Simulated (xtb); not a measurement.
**C4H8O (SMILES CCCC=O): GFN2-xTB**

Aim: the vertical ionisation energy of C4H8O at GFN2-xTB, from 2 runs. 

The results are computed with xtb 6.7.1.

11 further runs of the same task are left out: 11 set aside as unsound or not needed.

**The experiment to reproduce.**

NIST CCCBDB quotes, for the gas: mean polarisability 55.2 bohr³.

The results are compared with them further down.

### 1 The system as given

C4H8O: 13 atoms, total charge 0, spin state singlet. As SMILES, `CCCC=O`. The coordinates come from a PBE0-D4/def2-TZVP relaxation. This is one conformer, not always the lowest.

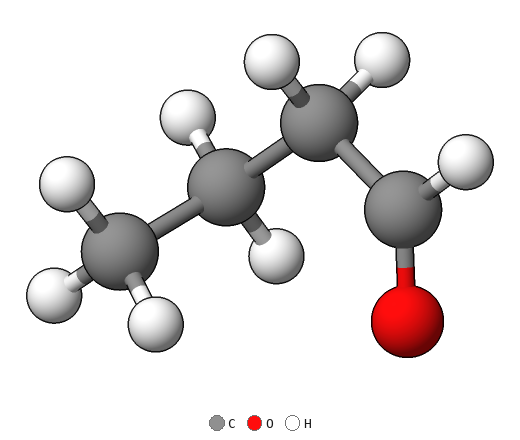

The structure, seen from a chosen angle (carbon grey, oxygen red, hydrogen white).

### 2 Energy and gradient at GFN2-xTB

File coord:

```
$coord angs
    -1.3588000     0.2476000     0.7688000  C
     0.1574000     0.3435000     0.8175000  C
     0.8417000    -0.5458000    -0.2044000  C
     0.7301000    -0.0833000    -1.6263000  C
     0.2397000     0.9542000    -1.9793000  O
    -1.8170000     0.8881000     1.5253000  H
    -1.6944000    -0.7769000     0.9556000  H
    -1.7402000     0.5577000    -0.2055000  H
     0.5131000     0.0705000     1.8153000  H
     0.4655000     1.3785000     0.6450000  H
     0.4645000    -1.5768000    -0.1645000  H
     1.9190000    -0.6374000    -0.0057000  H
     1.1646000    -0.7812000    -2.3766000  H
$end
```

Run with:

```console
$ xtb coord -c 0 --gfn 2 --grad > xtb.out
```

What it wrote:

```text
* xtb version 6.7.1
[...]
          :  # basis functions                  28          :
[...]
          :  # electrons                        30          :
[...]
          :  Hamiltonian                  GFN2-xTB          :
[...]
          :  net charge                          0          :
          :  unpaired electrons                  0          :
[...]
   *** convergence criteria satisfied after 10 iterations ***
[...]
         ::                     SUMMARY                     ::
         :::::::::::::::::::::::::::::::::::::::::::::::::::::
         :: total energy             -16.684103623739 Eh    ::
         :: gradient norm              0.021127744108 Eh/a0 ::
         :: HOMO-LUMO gap              3.844480582673 eV    ::
         ::.................................................::
         :: SCC energy               -16.896659860070 Eh    ::
         :: -> isotropic ES            0.023021673239 Eh    ::
         :: -> anisotropic ES          0.003301544486 Eh    ::
         :: -> anisotropic XC          0.007444386626 Eh    ::
         :: -> dispersion             -0.006373614679 Eh    ::
         :: repulsion energy           0.212556236331 Eh    ::
         :: add. restraining           0.000000000000 Eh    ::
         :: total charge              -0.000000000000 e     ::
         :::::::::::::::::::::::::::::::::::::::::::::::::::::
[...]
        15        2.0000           -0.4023616             -10.9488 (HOMO)
        16                         -0.2610795              -7.1043 (LUMO)
[...]
     #   Z          covCN         q      C6AA      α(0)
     1   6 C        3.750    -0.102    22.510     6.766
     2   6 C        3.801    -0.047    21.411     6.588
     3   6 C        3.802    -0.080    22.023     6.681
     4   6 C        2.755     0.215    23.455     7.931
     5   8 O        0.856    -0.323    20.206     6.027
     6   1 H        0.924     0.037     2.490     2.467
     7   1 H        0.924     0.030     2.582     2.513
     8   1 H        0.924     0.048     2.346     2.395
     9   1 H        0.924     0.033     2.541     2.493
    10   1 H        0.924     0.051     2.307     2.375
    11   1 H        0.923     0.062     2.177     2.307
    12   1 H        0.923     0.063     2.164     2.301
    13   1 H        0.921     0.012     2.854     2.642
[...]
molecular dipole:
                 x           y           z       tot (Debye)
 q only:        0.276      -0.685       0.603
   full:        0.410      -0.910       0.607       2.968
molecular quadrupole (traceless):
[...]
          | TOTAL ENERGY              -16.684103623739 Eh   |
          | GRADIENT NORM               0.021127744108 Eh/α |
          | HOMO-LUMO GAP               3.844480582673 eV   |
           -------------------------------------------------
[...]
```

Standard error:

```text
normal termination of xtb
```

It took 0.034 s on 1 thread of Intel Xeon 6975P-C (Granite Rapids), shared host.

### 3 The doublet cation, same level

File .CHRG:

```
1
```

File .UHF:

```
1
```

File start.xyz:

```xyz
13

C     -1.35880000     0.24760000     0.76880000
C      0.15740000     0.34350000     0.81750000
C      0.84170000    -0.54580000    -0.20440000
C      0.73010000    -0.08330000    -1.62630000
O      0.23970000     0.95420000    -1.97930000
H     -1.81700000     0.88810000     1.52530000
H     -1.69440000    -0.77690000     0.95560000
H     -1.74020000     0.55770000    -0.20550000
H      0.51310000     0.07050000     1.81530000
H      0.46550000     1.37850000     0.64500000
H      0.46450000    -1.57680000    -0.16450000
H      1.91900000    -0.63740000    -0.00570000
H      1.16460000    -0.78120000    -2.37660000
```

Run with:

```console
$ xtb start.xyz --grad --json --gfn 2 > start.out 2> xtb.err
```

What it wrote:

```text
* xtb version 6.7.1
[...]
          :  # basis functions                  28          :
[...]
          :  # electrons                        29          :
[...]
          :  Hamiltonian                  GFN2-xTB          :
[...]
          :  net charge                          1          :
          :  unpaired electrons                  1          :
[...]
   *** convergence criteria satisfied after 13 iterations ***
[...]
         ::                     SUMMARY                     ::
         :::::::::::::::::::::::::::::::::::::::::::::::::::::
         :: total energy             -16.166678961240 Eh    ::
         :: gradient norm              0.064270060141 Eh/a0 ::
         :: HOMO-LUMO gap              3.600269867341 eV    ::
         ::.................................................::
         :: SCC energy               -16.379235197571 Eh    ::
         :: -> isotropic ES            0.111265518255 Eh    ::
         :: -> anisotropic ES         -0.013214543830 Eh    ::
         :: -> anisotropic XC          0.009837964300 Eh    ::
         :: -> dispersion             -0.005170483448 Eh    ::
         :: repulsion energy           0.212556236331 Eh    ::
         :: add. restraining           0.000000000000 Eh    ::
         :: total charge               1.000000000735 e     ::
         :::::::::::::::::::::::::::::::::::::::::::::::::::::
[...]
        15        1.0044           -0.6250279             -17.0079 (HOMO)
        16                         -0.4927204             -13.4076 (LUMO)
[...]
     #   Z          covCN         q      C6AA      α(0)
     1   6 C        3.750    -0.124    22.939     6.831
     2   6 C        3.801    -0.058    21.622     6.620
     3   6 C        3.802    -0.078    21.989     6.676
     4   6 C        2.755     0.229    23.194     7.886
     5   8 O        0.856    -0.128    16.935     5.517
     6   1 H        0.924     0.120     1.612     1.986
     7   1 H        0.924     0.109     1.704     2.042
     8   1 H        0.924     0.155     1.358     1.822
     9   1 H        0.924     0.177     1.223     1.729
    10   1 H        0.924     0.129     1.539     1.940
    11   1 H        0.923     0.143     1.442     1.878
    12   1 H        0.923     0.149     1.402     1.852
    13   1 H        0.921     0.177     1.221     1.728
[...]
molecular dipole:
                 x           y           z       tot (Debye)
 q only:        0.502      -0.582      -0.059
   full:        0.638      -0.750      -0.125       2.524
molecular quadrupole (traceless):
[...]
          | TOTAL ENERGY              -16.166678961240 Eh   |
          | GRADIENT NORM               0.064270060141 Eh/α |
          | HOMO-LUMO GAP               3.600269867341 eV   |
           -------------------------------------------------
[...]
```

Standard error:

```text
normal termination of xtb
```

It took 0.034 s on 1 thread of Intel Xeon 6975P-C (Granite Rapids), shared host.

### 4 Outcome

Level: GFN2-xTB.

| quantity | value |
| --- | --- |
| singlet C4H8O: total energy | -16.68410 Eh |
| singlet C4H8O: dipole moment | 2.97 D |
| singlet C4H8O: HOMO energy | -10.95 eV |
| singlet C4H8O: LUMO energy | -7.10 eV |
| singlet C4H8O: HOMO–LUMO gap | 3.84 eV |
| singlet C4H8O: dispersion energy | -16.73 kJ/mol |
| singlet C4H8O: largest force on an atom | 0.741 eV/Å |
| singlet C4H8O: mean polarisability (D4 model) | 53.5 bohr³ |
| doublet cation: total energy | -16.16668 Eh |
| doublet cation: HOMO energy (partly filled) | -17.01 eV |
| doublet cation: LUMO energy | -13.41 eV |
| doublet cation: dispersion energy | -13.58 kJ/mol |
| doublet cation: largest force on an atom | 2.138 eV/Å |
| doublet cation: mean polarisability (D4 model) | 48.5 bohr³ |
| vertical ionisation energy (to the doublet cation) | 14.080 eV |

In words: Removing an electron at fixed nuclei costs 14.08 eV (1358 kJ/mol). The largest force (singlet C4H8O) is 0.74 eV/Å: the shape isn't a stationary point for this species at this level. xTB total energies overstate such differences by several eV unless an empirical shift is taken off; none is applied here. The measured mean polarisability is 55.2 bohr³ (NIST CCCBDB); the computed value is 1.7 bohr³ (3 %) too low. Mulliken charges (doublet cation) run from -0.13 on O5 to +0.23 on C4.
